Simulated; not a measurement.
# Gd₂CuO₄: which moments are parallel?

Gd₂CuO₄, tetragonal, space group I4/mmm (No. 139). Collinear spins, PBEsol+U. Red arrows stand for moments up, blue ones for moments down; the arrows' direction in space is only a way to draw them. Other atoms are drawn small. Thin lines mark a cell that repeats in the calculation.

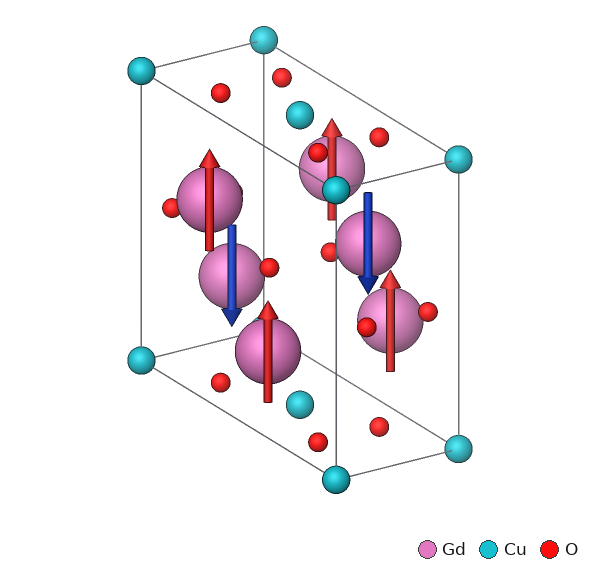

The Gd atoms carry 6.84 μB each, as the program attributes them to the atoms. Weaker moments, up to 0.47 μB on Cu, have no arrow. Counted once each, as many moments point up as down, so the order is antiferromagnetic; the picture shows some atoms more than once. Seen from any one Gd atom, the one Gd at 3.54 Å is parallel; of the 4 Gd at 3.62 Å, 2 are parallel and 2 antiparallel; all four Gd at 3.89 Å are antiparallel. Whether this order is the lowest in energy takes runs of other orders to tell.

Cost of the run (SCF, PBEsol+U, spin-polarised, Gd2CuO4, 14 atoms, k-mesh 10×10×5, cutoff 420 eV): 47 s of wall time on 8 threads of Arm Neoverse V2, shared host.
